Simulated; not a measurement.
# Neighbours in LiNO₃, shell by shell

LiNO₃ (space group R3̄c, No. 167), with a = 4.705 Å and c = 15.095 Å. Cell and atoms were relaxed with PBE with D3(BJ) dispersion.

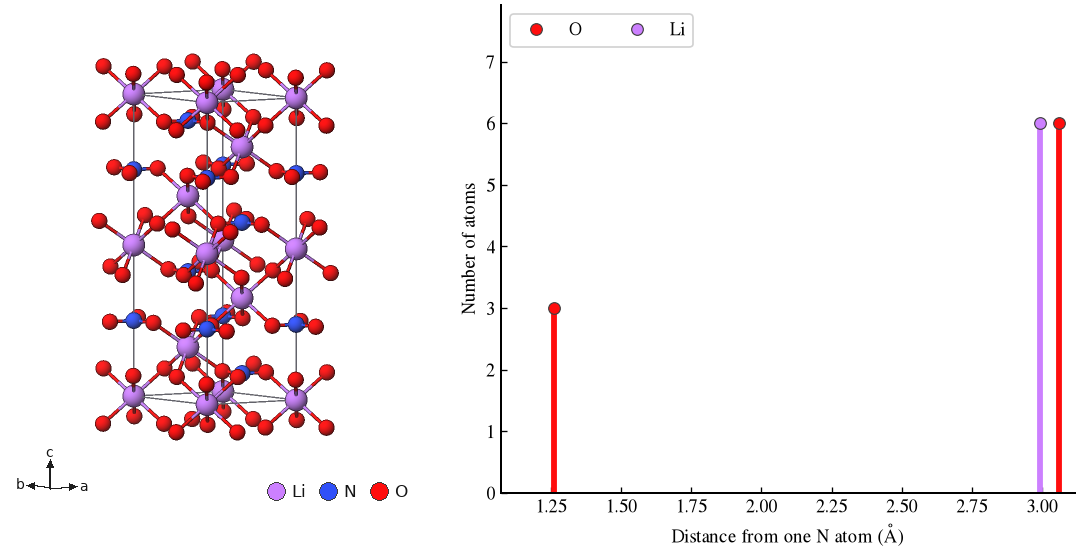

Counting outward from one N, the atoms come in shells: 3 O at 1.26 Å, 6 Li at 2.99 Å and 6 O at 3.06 Å. These are the distances at which a pair distribution function of the crystal peaks.

| distance (Å) | element | atoms |
| --- | --- | --- |
| 1.260 | O | 3 |
| 2.994 | Li | 6 |
| 3.061 | O | 6 |

Measured cost: 13 s on 8 threads of Arm Neoverse V1, shared host (cell relaxation, PBE+D3(BJ), LiNO3, 10 atoms, k-mesh 6×6×6, cutoff 420 eV).
